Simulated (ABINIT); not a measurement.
**Rpa calculation of C (part 1 of 3)**

C (4 atoms in the cell), computed with Kohn-Sham DFT of a periodic cell, LDA, PseudoDojo NC SR LDA v0.4.1 standard, RPA, no spin polarisation (ABINIT 10.8.3).

The structure derives from an entry of the Crystallography Open Database.

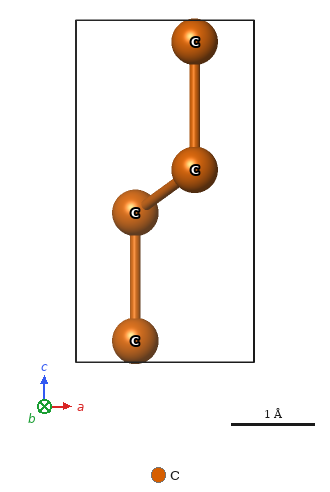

**Figure 1.** The input geometry (ball-and-stick view of the cell of the calculation, along the b axis). An atom can appear more than once, as a periodic image. Near neighbours in the periodic cell (some may lie outside the picture): C has 4 C at 1.53 to 1.55 Å.

### Input file
```
# Datasets
ndtset 3

# Pseudopotentials
pp_dirpath "./"
pseudos "C.upf"

# Structure
acell 3*1.0
rprim
     4.7007439450     0.0000000000     0.0000000000
    -2.3503719631     4.0709636689     0.0000000000
     0.0000000000     0.0000000000     7.8282539283
ntypat 1
znucl 6
natom 4
typat 1 1 1 1
chkprim 0
chksymtnons 0
tolsym 1.0e-6
xred
            2/3            1/3   0.9371559400
            1/3            2/3   0.4371559400
            2/3            1/3   0.5628440600
            1/3            2/3   0.0628440600

# Plane-wave basis
ecut 1115.666836 eV
ecutsm 0.5

# k points
kptopt 1
ngkpt 7 7 4
nshiftk 1
shiftk 0.0 0.0 0.0
istwfk *1

# Exchange and correlation
ixc 7

# Bands and occupations
occopt 1

# SCF cycle
nstep 80
diemac 6.0

# Output
iomode 3
prteig 0
prtebands 0

# Dataset 1: ground state
nband1 8
tolvrs1 1.0e-12
prtden1 1
prtwf1 0

# Dataset 2: empty bands at fixed density
iscf2 -2
getden2 1
nband2 176
nbdbuf2 16
tolwfr2 1.0e-12
nstep2 120
prtden2 0

# Dataset 3: screening
optdriver3 3
getwfk3 2
nband3 160
ecuteps3 10.4
ecutwfn3 25.0
inclvkb3 2
gwcalctyp3 1
gwrpacorr3 1
nfreqim3 10
```

Hardware: 4 threads of Arm Neoverse V1, 24 GiB of memory available, shared host.

Run as:
```bash
mpirun --bind-to none -np 4 abinit run.abi > log 2>&1
```

### Output
```
.Version 10.8.3 of ABINIT
 DATASET    1 : space group P6_3/m m c (#194); Bravais hP (primitive hexag.)
================================================================================
 Values of the parameters that define the memory need for DATASET  1.
     intxc =       0    ionmov =       0      iscf =       7    lmnmax =       4
     lnmax =       4     mgfft =      48  mpssoang =       2    mqgrid =    3001
     natom =       4  nloc_mem =       1    nspden =       1   nspinor =       1
    nsppol =       1      nsym =      24    n1xccc =    2501    ntypat =       1
    occopt =       1   xclevel =       1
       mpw =        1906          nfft =       43200          nkpt =          24
================================================================================
================================================================================

 DATASET    2 : space group P6_3/m m c (#194); Bravais hP (primitive hexag.)
================================================================================
 Values of the parameters that define the memory need for DATASET  2.
     intxc =       0    ionmov =       0      iscf =      -2    lmnmax =       4
     lnmax =       4     mgfft =      48  mpssoang =       2    mqgrid =    3001
     natom =       4  nloc_mem =       1    nspden =       1   nspinor =       1
    nsppol =       1      nsym =      24    n1xccc =    2501    ntypat =       1
    occopt =       1   xclevel =       1
       mpw =        1906          nfft =       43200          nkpt =          24
================================================================================
================================================================================

 DATASET    3 : space group P6_3/m m c (#194); Bravais hP (primitive hexag.)
================================================================================
 Values of the parameters that define the memory need for DATASET  3.
     intxc =       0    ionmov =       0      iscf =       7    lmnmax =       4
     lnmax =       4     mgfft =      36  mpssoang =       2    mqgrid =    3001
     natom =       4  nloc_mem =       1    nspden =       1   nspinor =       1
    nsppol =       1      nsym =      24    n1xccc =    2501    ntypat =       1
    occopt =       1   xclevel =       1
       mpw =         907          nfft =       20736          nkpt =          24
================================================================================
================================================================================

--------------------------------------------------------------------------------
------------- Echo of variables that govern the present computation ------------
--------------------------------------------------------------------------------
 -outvars: echo values of preprocessed input variables --------
            acell      1.0000000000E+00  1.0000000000E+00  1.0000000000E+00 Bohr
              amu      1.20110000E+01
          chkprim           0
      chksymtnons           0
           diemac      6.00000000E+00
             ecut1     4.10000000E+01 Hartree
             ecut2     4.10000000E+01 Hartree
             ecut3     2.50000000E+01 Hartree
          ecuteps1     0.00000000E+00 Hartree
          ecuteps2     0.00000000E+00 Hartree
          ecuteps3     1.04000000E+01 Hartree
           ecutsm      5.00000000E-01 Hartree
          ecutwfn1     0.00000000E+00 Hartree
          ecutwfn2     0.00000000E+00 Hartree
          ecutwfn3     2.50000000E+01 Hartree
           getden1          0
           getden2          1
           getden3          0
           getwfk1          0
           getwfk2          0
           getwfk3          2
        gwcalctyp1          0
        gwcalctyp2          0
        gwcalctyp3          1
        gwrpacorr1          0
        gwrpacorr2          0
        gwrpacorr3          1
             iscf1          7
             iscf2         -2
             iscf3          7
              ixc           7
           jdtset        1    2    3
         kptrlatt        7    0    0      0    7    0      0    0    4
          kptrlen      3.13130157E+01
            natom           4
            nband1          8
            nband2        176
            nband3        160
           nbdbuf1          0
           nbdbuf2         16
           nbdbuf3          0
           ndtset           3
          nfreqim1         -1
          nfreqim2         -1
          nfreqim3         10
            ngfft1         30      30      48
            ngfft2         30      30      48
            ngfft3         24      24      36
             nkpt          24
           npweps1          0
           npweps2          0
           npweps3        245
            nstep1         80
            nstep2        120
            nstep3         80
             nsym          24
           ntypat           1
        optdriver1          0
        optdriver2          0
        optdriver3          3
           prtden1          1
           prtden2          0
           prtden3          1
        prtebands           0
           prteig           0
            prtwf1          0
            prtwf2          1
            prtwf3          1
            rprim      4.7007439450E+00  0.0000000000E+00  0.0000000000E+00
                      -2.3503719631E+00  4.0709636689E+00  0.0000000000E+00
                       0.0000000000E+00  0.0000000000E+00  7.8282539283E+00
          spgroup         194
           tolsym      1.00000000E-06
           tolvrs1     1.00000000E-12
           tolvrs2     0.00000000E+00
           tolvrs3     0.00000000E+00
           tolwfr1     0.00000000E+00
           tolwfr2     1.00000000E-12
           tolwfr3     0.00000000E+00
            typat      1  1  1  1
           xangst      1.2437632858E+00  7.1808706618E-01  3.8821999485E+00
                       3.3161773381E-09  1.4361741324E+00  1.8109331599E+00
                       1.2437632858E+00  7.1808706618E-01  2.3316004173E+00
                       3.3161773381E-09  1.4361741324E+00  2.6033362868E-01
            xcart      2.3503719756E+00  1.3569878896E+00  7.3362946687E+00
                       6.2666669539E-09  2.7139757793E+00  3.4221677046E+00
                       2.3503719756E+00  1.3569878896E+00  4.4060862237E+00
                       6.2666669539E-09  2.7139757793E+00  4.9195925957E-01
             xred      6.6666666667E-01  3.3333333333E-01  9.3715594000E-01
                       3.3333333333E-01  6.6666666667E-01  4.3715594000E-01
                       6.6666666667E-01  3.3333333333E-01  5.6284406000E-01
                       3.3333333333E-01  6.6666666667E-01  6.2844060000E-02
            znucl        6.00000

================================================================================

 chkinp: Checking input parameters for consistency, jdtset=   1.

 chkinp: Checking input parameters for consistency, jdtset=   2.

 chkinp: Checking input parameters for consistency, jdtset=   3.

================================================================================
== DATASET  1 ==================================================================

--- !DatasetInfo
iteration_state: {dtset: 1, }
dimensions: {natom: 4, nkpt: 24, mband: 8, nsppol: 1, nspinor: 1, nspden: 1, mpw: 1906, }
cutoff_energies: {ecut:  41.0, pawecutdg:  -1.0, }
electrons: {nelect:   1.60000000E+01, charge:   0.00000000E+00, occopt:   1.00000000E+00, tsmear:   1.00000000E-02, }
meta: {optdriver: 0, ionmov: 0, optcell: 0, iscf: 7, paral_kgb: 0, }
...

 Exchange-correlation functional for the present dataset will be:
  LDA: Perdew-Wang 92 LSD fit to Ceperley-Alder data - ixc=7
  J.P.Perdew and Y.Wang, PRB 45, 13244 (1992)

 Real(R)+Recip(G) space primitive vectors, cartesian coordinates (Bohr,Bohr^-1):
 R(1)=  4.7007439  0.0000000  0.0000000  G(1)=  0.2127323  0.1228210  0.0000000
 R(2)= -2.3503720  4.0709637  0.0000000  G(2)=  0.0000000  0.2456421  0.0000000
 R(3)=  0.0000000  0.0000000  7.8282539  G(3)=  0.0000000  0.0000000  0.1277424
 Unit cell volume ucvol=  1.4980583E+02 bohr^3
 Angles (23,13,12)=  9.00000000E+01  9.00000000E+01  1.20000000E+02 degrees

 getcut: wavevector=  0.0000  0.0000  0.0000  ngfft=  30  30  48
         ecut(hartree)=     41.000   => boxcut(ratio)=   2.12725

--- Pseudopotential description ------------------------------------------------
- pspini: atom type   1  psp file is ./C.upf
   6.00000   4.00000  180309                  znucl, zion, pspdat
12 -1012 1 -1 1234                            pspcod,pspxc,lmax,lloc,mmax
     nproj     2     2

   2.78465922E+02                                ecore*ucvol(ha*bohr**3)
--------------------------------------------------------------------------------

================================================================================

--- !BeginCycle
iteration_state: {dtset: 1, }
solver: {iscf: 7, nstep: 80, nline: 4, wfoptalg: 0, }
tolerances: {tolvrs: 1.00E-12, }
...

     iter   Etot(hartree)      deltaE(h)  residm     vres2
 ETOT  1  -24.084350597048    -2.408E+01 2.549E-01 1.335E+02
 ETOT  2  -24.124808787105    -4.046E-02 3.665E-04 1.241E+00
 ETOT  3  -24.125029457977    -2.207E-04 4.406E-05 1.011E-02
 ETOT  4  -24.125030419921    -9.619E-07 5.371E-07 3.110E-05
 ETOT  5  -24.125030425002    -5.080E-09 4.763E-08 3.275E-08
 ETOT  6  -24.125030425133    -1.311E-10 9.785E-10 2.040E-10
 ETOT  7  -24.125030425139    -6.111E-12 9.627E-11 2.157E-12
 ETOT  8  -24.125030425139    -4.086E-13 1.888E-12 2.093E-15

 At SCF step    8       vres2   =  2.09E-15 < tolvrs=  1.00E-12 =>converged.

 Cartesian components of stress tensor (hartree/bohr^3)
  sigma(1 1)= -2.31542134E-06  sigma(3 2)=  0.00000000E+00
  sigma(2 2)= -2.31539601E-06  sigma(3 1)=  0.00000000E+00
  sigma(3 3)=  1.94152909E-06  sigma(2 1)= -2.86460130E-11

--- !ResultsGS
iteration_state: {dtset: 1, }
comment   : Summary of ground state results
lattice_vectors:
- [  4.7007439,   0.0000000,   0.0000000, ]
- [ -2.3503720,   4.0709637,   0.0000000, ]
- [  0.0000000,   0.0000000,   7.8282539, ]
lattice_lengths: [   4.70074,    4.70074,    7.82825, ]
lattice_angles: [ 90.000,  90.000, 120.000, ] # degrees, (23, 13, 12)
lattice_volume:   1.4980583E+02
convergence: {deltae: -4.086E-13, res2:  2.093E-15, residm:  1.888E-12, diffor: null, }
etotal    :  -2.41250304E+01
entropy   :   0.00000000E+00
fermie    :   3.91945591E-01
cartesian_stress_tensor: # hartree/bohr^3
- [ -2.31542134E-06,  -2.86460130E-11,   0.00000000E+00, ]
- [ -2.86460130E-11,  -2.31539601E-06,   0.00000000E+00, ]
- [  0.00000000E+00,   0.00000000E+00,   1.94152909E-06, ]
pressure_GPa:   2.6374E-02
xred      :
- [  6.6667E-01,   3.3333E-01,   9.3716E-01,  C]
- [  3.3333E-01,   6.6667E-01,   4.3716E-01,  C]
- [  6.6667E-01,   3.3333E-01,   5.6284E-01,  C]
- [  3.3333E-01,   6.6667E-01,   6.2844E-02,  C]
cartesian_forces: # hartree/bohr
- [ -4.58250057E-27,  -6.61426984E-26,   6.66702441E-05, ]
- [ -4.12425051E-26,  -4.07439021E-26,   6.66702441E-05, ]
- [  7.60695094E-26,  -1.08474026E-25,  -6.66702441E-05, ]
- [ -3.02445037E-26,   2.15360626E-25,  -6.66702441E-05, ]
force_length_stats: {min:   6.66702441E-05, max:   6.66702441E-05, mean:   6.66702441E-05, }
...

 Integrated electronic density in atomic spheres:
 ------------------------------------------------
 Atom  Sphere_radius  Integrated_density
    1        2.00000          4.75013768
    2        2.00000          4.75013768
    3        2.00000          4.75013768
    4        2.00000          4.75013768
================================================================================

 ----iterations are completed or convergence reached----
```
